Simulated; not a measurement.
# Monolayer T-CdI2: surface electronic structure, part 3 of 4

Aim: the bands that angle-resolved photoemission would see on monolayer T-CdI2, and the vacuum level.

DFT, PBEsol, plane-wave PAW, default files, scalar-relativistic (the session's first sound run).

So far, gap on the k-mesh (eV): step 2 (the crystal that the slab is cut from) 2.24.

### Step 4. Layer-resolved bands, DOS and potential (continued)

Maxima picked by a test of local sharpness, so broad peaks and shoulders can be missing; peaks within 0.45 eV of a curve's cut are left out. Valence peaks, by row:

```
photon energy (eV)  binding energy (eV)  height (% of the maximum within 13 eV)  main shell  its share (%)
              21.2                3.521                                   20.64        I 5p          98.83
              21.2                2.471                                   32.84        I 5p           99.2
              21.2                1.821                                    46.5        I 5p          99.22
              21.2                1.371                                   62.11        I 5p          99.35
              21.2               0.4709                                     100        I 5p          98.84
              40.8                7.271                                     100       Cd 4d          99.86
              40.8               0.4709                                   6.502        I 5p           68.6
                60                7.271                                     100       Cd 4d          99.89
                60               0.4709                                   4.489        I 5p          54.48
              1487                11.37                                   12.01        I 5s          84.35
              1487                7.271                                     100       Cd 4d          98.87
              1487                3.571                                   7.634        I 5p          60.11
              1487                2.471                                   8.595        I 5p          85.54
              1487                1.371                                   14.96        I 5p          93.07
              1487               0.4709                                   24.43        I 5p          91.27
              5950                11.37                                   59.26        I 5s           95.8
              5950                7.271                                     100       Cd 4d          94.69
              5950                3.521                                   27.62        I 5p          63.98
              5950                2.471                                   30.52        I 5p          92.41
              5950                1.821                                   41.78        I 5p          95.57
              5950                1.371                                   55.15        I 5p          96.81
              5950               0.4709                                   88.05        I 5p          97.15
```

From the valence-band maximum. Planar mean, electrostatic potential against z:

```
z (Å)  planar mean, electrostatic potential (eV)
    0                                       6.42
    1                                       6.42
    2                                       6.42
    3                                       6.42
    4                                       6.41
    5                                       6.39
    6                                       5.90
    7                                      0.524
    8                                     -0.925
    9                                      -2.04
   10                                      -1.24
   11                                      0.326
   12                                       4.49
   13                                       6.32
   14                                       6.41
   15                                       6.41
   16                                       6.42
   17                                       6.42
   18                                       6.42
```

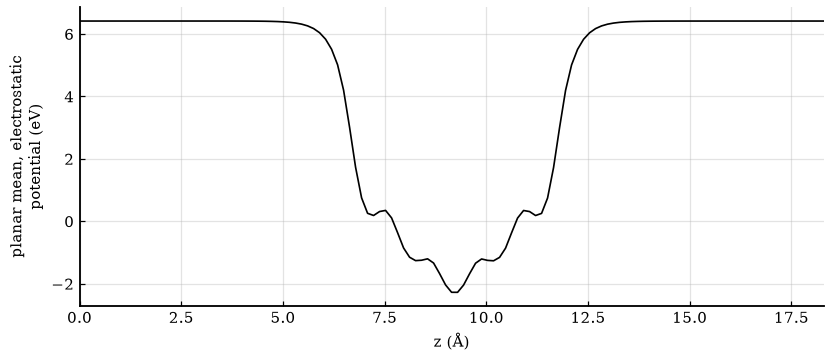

Planar mean, electrostatic potential against z.

Sums over each group's atoms; left-over states aren't shared out by site. Site centres, by row:

```
  group  element  shell  occupied states  centre of occupied part (eV)  centre up to the window's top (eV)
layer 1        I     5s            1.974                         -11.1                              -10.92
layer 1        I     5p            5.486                        -1.471                              -1.059
layer 2       Cd     5s           0.8339                        -4.714                             -0.1871
layer 2       Cd     4d            9.992                        -7.194                               -7.19
layer 3        I     5s            1.974                         -11.1                              -10.92
layer 3        I     5p            5.486                         -1.47                              -1.058
```

Window up to 7.4 eV. Shell moments, by row:

```
element  shell  occupied states an atom  centre of occupied part (eV)  rms width of occupied part (eV)  centre up to the window's top (eV)  rms width up to the window's top (eV)
      I     5s                    1.974                         -11.1                            1.471                              -10.92                                  2.165
      I     5p                    5.486                         -1.47                             1.37                              -1.058                                  1.962
     Cd     5s                   0.8339                        -4.714                            2.937                             -0.1871                                  4.447
     Cd    5p*                   0.2533                        -2.062                            1.937                               6.107                                  1.615
     Cd     4d                    9.992                        -7.194                           0.9106                               -7.19                                 0.9321
```

Table of broadened DOS, unweighted empty DOS by E, zero at the valence-band maximum; read off at these points:

```
E (eV)  broadened DOS, unweighted empty DOS (states/eV/cell)
  1.50                                                1.6e-5
  2.00                                                0.0207
  2.50                                                 0.467
  3.00                                                  2.08
  3.15                                                  2.33
  3.50                                                  1.42
  4.00                                                0.0733
  4.50                                                 0.134
  5.00                                                  1.19
  5.50                                                  1.31
  6.00                                                  3.94
  6.35                                                  4.99
  6.50                                                  4.87
```

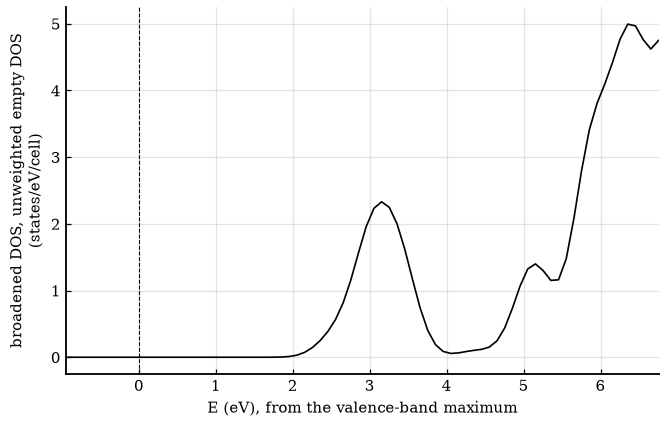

Broadened DOS, unweighted empty DOS against E.

Recipe: projected DOS times atomic cross section and asymmetry factor (unpolarised light, 54.7° from the beam), occupied states only, Fermi edge at 77 K, a Lorentzian width of 0.2 eV growing by 0.08 eV per eV of binding energy, and a resolution of 0.1 eV. Each atom is damped by exp[−depth/(λ cos θ)], θ = 30° from the normal, λ from the universal curve. Curves are cut 10 eV under the photon energy, above any shell that the free atom's threshold puts out of reach, or at the lower edge of the window: 6.1 eV at 21.2 eV, 13.8 eV at 40.8 eV, 13.8 eV at 60 eV, 13.8 eV at 1486.7 eV and 13.8 eV at 5950 eV. A star in tables and legends marks shells that hold the states left over by the projection (0.9 % of the filled ones), a stand-in for orbitals that the files don't project on. Matrix elements of the solid and inelastic losses aren't modelled, nor non-dipole terms, which matter above 3 keV.

How the area divides among the shells (%):

```
shell  21.2 eV  40.8 eV  60 eV  1486.7 eV  5950 eV
 I 5s      0.0      0.6    1.2        9.9     26.6
 I 5p     99.0      6.0    3.4       21.9     40.3
Cd 5s      0.0      0.1    0.1        0.8      2.1
Cd 4d      0.8     93.3   95.3       67.3     30.9
```

Cross sections used, in Mb an electron:

```
shell  21.2 eV  40.8 eV  60 eV  1486.7 eV  5950 eV
 I 5s        -    0.050  0.063     9.6e-4   7.1e-5
 I 5p      1.9     0.19  0.062     7.5e-4   3.8e-5
Cd 5s   0.0084    0.029  0.029     3.6e-4   2.6e-5
Cd 4d     0.96      3.6    2.1     0.0026   3.2e-5
```

Regions along c: top from 10.5 to 14.9 Å, middle from 8.4 to 10.1 Å.

States with weight above 0.08 nearest the zero at K of the zone, within the window kept, -3.8 to 6.5 eV (levels that the program groups as degenerate share a row):

```
E (eV)  weight, total  weight, top  weight, middle
 -3.71           1.00         0.21            0.37
 -2.31           1.00         0.39            0.29
 -2.31           1.00         0.16            0.29
 -1.95           1.00         0.35            0.10
 -0.48           1.00         0.28            0.22
 -0.48           1.00         0.35            0.22
  3.27           1.00         0.27            0.37
  6.33           1.00         0.17            0.41
  6.33           1.00         0.32            0.41
```

States with weight above 0.08 nearest the zero at Γ of the zone, within the window kept, -3.8 to 6.5 eV (levels that the program groups as degenerate share a row):

```
E (eV)  weight, total  weight, top  weight, middle
 -3.18           1.00         0.24            0.42
 -0.68           1.00         0.29            0.24
 -0.31           2.00         0.69            0.24
 -0.01           2.00         0.68            0.28
  2.88           1.00         0.22            0.35
  4.38           1.00         0.27            0.23
  6.07           1.00         0.25            0.05
  6.14           1.00         0.35            0.05
  6.18           2.00         0.33            0.97
```

States with weight above 0.08 nearest the zero at M of the zone, within the window kept, -3.8 to 6.5 eV (levels that the program groups as degenerate share a row):

```
E (eV)  weight, total  weight, top  weight, middle
 -3.81           1.00         0.22            0.36
 -2.84           1.00         0.30            0.22
 -1.41           1.00         0.30            0.27
 -1.39           1.00         0.30            0.20
 -0.35           1.00         0.29            0.28
 -0.15           1.00         0.37            0.10
  2.54           1.00         0.24            0.39
  5.12           1.00         0.28            0.24
  6.39           1.00         0.30            0.27
```

The largest force component on a free atom is 0.032 eV/Å, a little over the usual target of 0.03 eV/Å.

### Step 5. With spin–orbit coupling

This step: DFT, PBEsol, plane-wave PAW, default files, with spin-orbit coupling.

Spin–orbit coupling splits and shifts levels of heavy atoms, so the bands are solved again with spinors.

File input.yaml:

```yaml
crystal:
  lattice:
    - [4.2887031756, 0.0, 0.0]
    - [-2.1443515878, 3.7141258994, 0.0]
    - [0.0, 0.0, 18.4365180971]
  atoms:
    - { symbol: I, position: [0.3333333333, 0.6666666667, 0.5903658056] }
    - { symbol: Cd, position: [0.6666666667, 0.3333333333, 0.5000395242] }
    - { symbol: I, position: [0.0, 0.0, 0.4096832002] }
kpoints:
  mp_grid: { grid: [6, 6, 1] }
  band_path:
    path:
      - [0.3333333333333, 0.3333333333333, 0.0]
      - [0.0, 0.0, 0.0]
      - [0.5, 0.0, 0.0]
      - [0.3333333333333, 0.3333333333333, 0.0]
    npoints: 20
scf:
  occupations: { method: fermi_dirac, width: 0.02 }
  n_extra_bands: 16
hamiltonian:
  xc: pbesol
  pseudopotentials: { kind: paw_fr }
output:
  forces: true
  write_potential: true
  volumetric_format: []
  fatbands: true
magnetization:
  noncollinear: true
  spin_orbit: true
```

Launch:

```bash
dft run input.yaml --threads 2 --pin off --max-ram 4096MiB --backend cpu --events-out ev --progress --plain --runs-dir out
```

Numbers of over 12 decimals in the logs are rounded to 6 here.

Output:

```text
[...]
non-collinear run that drives no moment, with spin-orbit: no starting moment large enough to seed its density (crystal.atoms[].spin), no starting occupations that ask for one, no magnetisation constraint and no magnetic field, so the semilocal B_xc is pinned to zero
Crystal: 3 atoms, lattice volume = 293.671 Å³
Basis set: ecut = 420 eV, 5707 PW (Γ), exchange–correlation on 60×60×250 points (8 copies of the dense FFT grid, shifted against one another)
Bands: 70, of which v1, the nominal top of the filled ones, is band 54 counted from 1 (53 counted from 0)
Symmetry: 6 space group operations + 6 with time reversal
[...]
k-points: 7 of 36 (time reversal used)
Projection manifold: j_resolved (fully-relativistic pseudo-atomic orbitals)
[...]
SCF iter   1: F=—  HF=-23059.218170 eV  |F-HF|=—  |Δ(HF+E_count)|=         —  Δρ=1.18e-2  dr2=1.02e0  dr2_m=0.00e0 (ungated)  ethr=1.95e-3  |M|=0.00e0 ∫|m|=0.00e0 μB  |m|>n=0.0e0 m-floor=0.0e0 τ_xc=0.0e0  β_m=0.30  ⟨swp⟩=3.7  Hψ=3563  notcnv=0
[...]
spin=Noncollinear: Resta preconditioning applied to the charge; magnetization (m_x, m_y, m_z) channels mix plain (no charge-response kernel on spin).
SCF iter   2: F=—  HF=-23058.960704 eV  |F-HF|=—  |Δ(HF+E_count)|=   2.57e-1  Δρ=7.11e-3  dr2=2.57e-1  dr2_m=0.00e0 (ungated)  ethr=1.89e-3  |M|=0.00e0 ∫|m|=0.00e0 μB  |m|>n=0.0e0 m-floor=0.0e0 τ_xc=0.0e0  β_m=0.44  ⟨swp⟩=3.1  Hψ=724  notcnv=0
[...]
SCF iter   8: F=-23058.883209 eV  HF=-23058.883209 eV  |F-HF|=4.39e-8  |Δ(HF+E_count)|=   1.06e-7  Δρ=1.97e-6  dr2=6.05e-8  dr2_m=0.00e0 (ungated)  ethr=1.85e-10  |M|=0.00e0 ∫|m|=0.00e0 μB  |m|>n=0.0e0 m-floor=0.0e0 τ_xc=0.0e0  ⟨swp⟩=20.1  Hψ=4283  notcnv=0
SCF 1 converged in 8 iterations: F = -23058.883209 eV  dr2 = 6.05e-8
[...]
WARN: The output density's exchange-correlation potential varies sharply where the density is thin. Do not read a vacuum level from v_tot or v_xc, or from such a field of the output density. On a cell that repeats whose density bears no net charge and no dipole along the vacuum's axis use v_es (v_loc + v_h of the components); under efield.dipole_correction with no amplitude use v_es + v_field, which holds any externa [...]
SCF converged after 8 iterations
Magnetization: |M| = 0.0000 μB,  M = (+0.0000, +0.0000, +0.0000) μB
Absolute magnetization: 0.0000 μB (∫|m|)
  site 0: m = (+0.0000, +0.0000, +0.0000) μB, |m| = 0.0000 μB  (R = 1.23 Å)
  site 1: m = (+0.0000, +0.0000, +0.0000) μB, |m| = 0.0000 μB  (R = 1.23 Å)
  site 2: m = (+0.0000, +0.0000, +0.0000) μB, |m| = 0.0000 μB  (R = 1.23 Å)
Free energy (F): -23058.883209 eV
[...]
Internal energy: -23058.883209 eV  (E = F + TS)
E sigma→0 (E₀):  -23058.883209 eV
Fermi energy:    -0.447845 eV
[...]
--- Forces (eV/Å), atoms counted from 1 ---
  atom   1  I      0.00000000     0.00000000     0.04492108
  atom   2  Cd     0.00000000    -0.00000000    -0.00175945
  atom   3  I      0.00000000    -0.00000000    -0.04315576
  max |Σ_I F_I| component: 5.87e-6 eV/Å
--- Band table (eV; the first three rows and the last of 7) ---
  k-point 0: bands = [... 50 lower, -1.8325, -1.8325, -1.5544, -1.5544, 1.0202, 1.0202, 2.4946, 2.4946, ... 12 higher]
  k-point 1: bands = [... 50 lower, -2.2261, -2.2258, -1.7550, -1.7549, 1.5176, 1.5176, 3.1604, 3.1605, ... 12 higher]
  k-point 2: bands = [... 50 lower, -2.4467, -2.4467, -1.7848, -1.7848, 1.0629, 1.0629, 3.3200, 3.3200, ... 12 higher]
  k-point 6: bands = [... 50 lower, -2.4132, -2.4124, -2.2373, -2.2370, 1.3916, 1.3916, 4.4153, 4.4159, ... 12 higher]
```

The job ended after 3.5 min (2 threads of Intel Xeon Platinum 8375C at 2.90GHz (Ice Lake), shared host; peak memory 1.7 GiB; 6.8 min of CPU time).

Numbers from this step:

| Property | Result |
| --- | --- |
| free energy | -23058.8832 eV |
| Fermi energy | -0.4478 eV |
| gap on the k-mesh | 2.235 eV |
| gap on the path | 2.235 eV |
| least direct gap on the path | 2.477 eV |
| valence top on path | 0 eV |
| ionisation potential, upper face | 6.076 eV |
| upper vacuum level less the lowest empty level (Kohn–Sham affinity) | 3.841 eV |
| ionisation potential, lower face | 6.076 eV |

Electronic bands along the path, in eV, zero at the valence-band maximum; v1 is the highest filled band, c1 the lowest empty one:

```
point     v4     v3     v2     v1    c1    c2
    K  -0.86  -0.86  -0.68  -0.68  2.95  2.95
    Γ  -0.28  -0.28   0.00   0.00  2.58  2.58
    M  -0.96  -0.96  -0.24  -0.24  2.23  2.23
    K  -0.86  -0.86  -0.68  -0.68  2.95  2.95
```

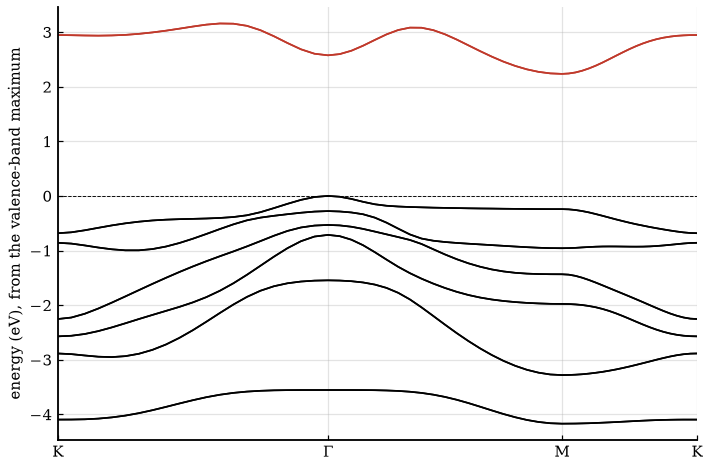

Electronic bands along the path; lines of filled and empty bands in two colours.

Side by side:

```
                                                                quantity  this run  base run  difference
                                   ionisation potential, upper face (eV)    6.0756    6.4155      -0.340
upper vacuum level less the lowest empty level (Kohn–Sham affinity) (eV)    3.8406    3.8744     -0.0338
                                                  gap on the k-mesh (eV)    2.2351    2.5411      -0.306
```

One result that differs is the gap on the k-mesh, 2.24 eV against 2.54 eV.

[end of part 3 of 4]

[Logs are printed without paths, hosts, clocks, repeated set-up lines and the standing remarks that a program may print on its own settings, such as how far it seeks lower states.]

[Hosts, paths, dates, database ids (printed as entryN), source tags and the programs' standing remarks are cut or masked in the printed files.]

[Maps of the electrostatic potential energy from the program leave out the sawtooth potential of an applied field or a dipole correction, so their vacuum need not be flat; work functions include it.]
